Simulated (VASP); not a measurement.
# The band structure of PbO, by element

PbO, tetragonal, space group P4/nmm (No. 129), a = 3.946 Å and c = 4.878 Å. An LDA calculation by VASP (a plane-wave cutoff of 460 eV and 6 × 6 × 4 k-points). The size of the dots shows how much of each state lies on each element, as shares of the weight projected on atoms.

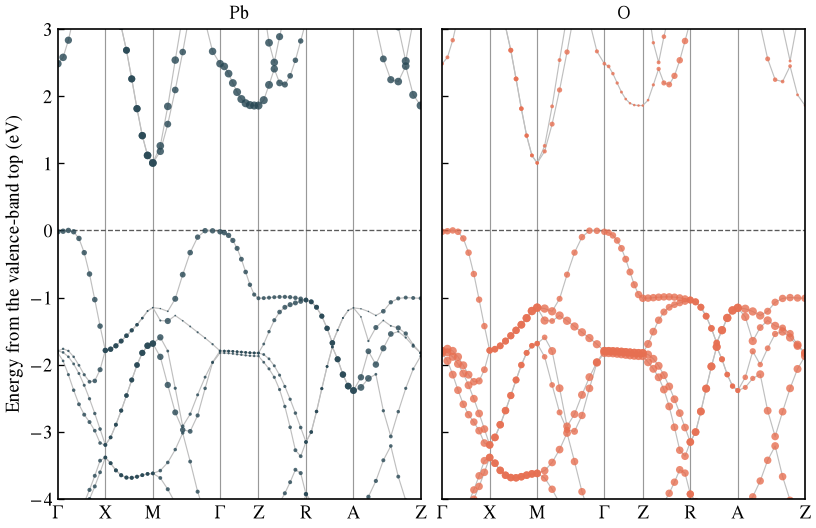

At the valence-band top, between Γ and X (about 22 % of the way from Γ), 59 % of the weight lies on O and 41 % on Pb. At the conduction-band bottom, at M, 83 % of the weight lies on Pb and 17 % on O. Along this path the valence-band top lies between Γ and X (about 22 % of the way from Γ) and the conduction-band bottom at M. That makes an indirect gap of 1.01 eV. Vertical transitions start at 2.16 eV, at M. Another maximum, between Γ and M (about 22 % of the way from Γ), lies only 4 meV lower. Gaps from LDA tend to fall short of measured ones, often by a third or more. Spin–orbit coupling is left out; with Pb in the crystal it would split and shift some of these bands, gaps included.

Measured cost: 26 s on 4 MPI ranks of AMD EPYC 9R45 (Zen 5), shared host (VASP, SCF and bands, LDA, PbO, 4 atoms, k-mesh 6×6×4, cutoff 460 eV).
